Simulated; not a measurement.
**SiH3+ (singlet): inputs that go wrong at scale of all distances = 1.295**

2 inputs are run for SiH3+ (singlet) as typed; the log has to tell whether the result can be used and what must change.

Computed with an electronic-structure code, Gaussian basis. Level: the settings change from run to run.

8 further runs of the same task are left out: 2 for a known fault of the program, 6 that didn't finish.

## Step 1: The system

The geometry derives from a PBE0/def2-TZVP stationary point (not a proven minimum). All distances are scaled together.

4 atoms, charge 1, spin multiplicity 1.

Atoms are counted from 1 here; the program's logs count them from 0.

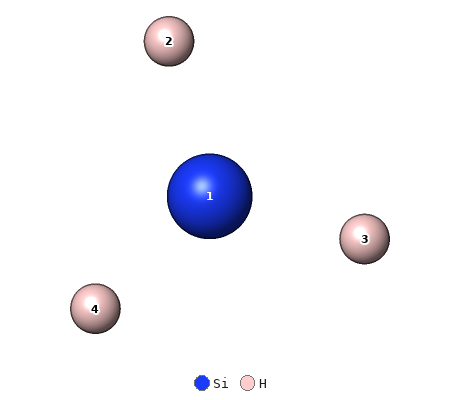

The geometry (silicon blue, hydrogen pink); atoms are numbered from 1 in the order of the file.

## Step 2: Attempt 1

Contents of in.yaml:

```yaml
crystal:
  periodic: [false, false, false]
  atoms:
    - {symbol: Si, position_ang: [0.000000, 0.000000, 0.000000]}
    - {symbol: H, position_ang: [1.906166, 0.018424, -0.000124]}
    - {symbol: H, position_ang: [-0.969039, 1.641572, -0.003762]}
    - {symbol: H, position_ang: [-0.937127, -1.659996, 0.003886]}
basis:
  gaussian: {orbitals: def2-TZVP, fitting: {mean_field: def2-universal-jkfit}}
total_charge: 1
magnetization: {spin_polarized: false}
correlation: {method: mp2, frozen_orbitals: {Si: 9}}
accuracy: high
scf: {omitted_lower_state_checks: [cluster_reference]}
```

Started as:

```
$ dft run in.yaml --threads 1 --pin off --events-out ev --progress --plain --max-ram 2393MiB
```

Log:

```text
Functional definition: HF
  name "HF"
  cite "Fock, Z. Phys. 61, 126 (1930) doi:10.1007/BF01340294"
  parent pbe
  exchange = exact_x
  correlation = 0
these checks for a lower state are left out or cut short: cluster_reference
Error: "frozen_orbitals" has no count for H
```

Wall time 0.06 s (1 thread of Arm Neoverse V2, shared host).

What is wrong: The run was refused. The frozen-orbital counts are incomplete or too large. Cure: leave frozen_orbitals out, or give each element a count that its core has.

## Step 3: Attempt 2

Contents of in.yaml:

```yaml
crystal:
  periodic: [false, false, false]
  atoms:
    - {symbol: Si, position_ang: [0.000000, 0.000000, 0.000000]}
    - {symbol: H, position_ang: [1.906166, 0.018424, -0.000124]}
    - {symbol: H, position_ang: [-0.969039, 1.641572, -0.003762]}
    - {symbol: H, position_ang: [-0.937127, -1.659996, 0.003886]}
basis:
  gaussian: {orbitals: cc-pVDZ}
total_charge: 1
magnetization: {spin_polarized: false}
hamiltonian: {xc: {name: PBE}}
correlation: {method: sc_nevpt2, electrons: all, diis_vectors: 12}
output: {forces: true}
```

Launched as before.

Log:

```text
Error: "diis_vectors" apply only to coupled cluster; leave them out
```

It took 0.03 s on 1 thread of Arm Neoverse V2, shared host.

Diagnosis: The run was refused. It says: «"diis_vectors" apply only to coupled cluster».

## Step 4: How the runs ended

```
attempt                 level    ended                                                  cause    time
      1  MP2 on RHF/def2-TZVP  refused  the frozen-orbital counts are incomplete or too large  0.06 s
      2   'sc_nevpt2'/cc-pVDZ  refused           "diis_vectors" apply only to coupled cluster  0.03 s
```

2 refused.
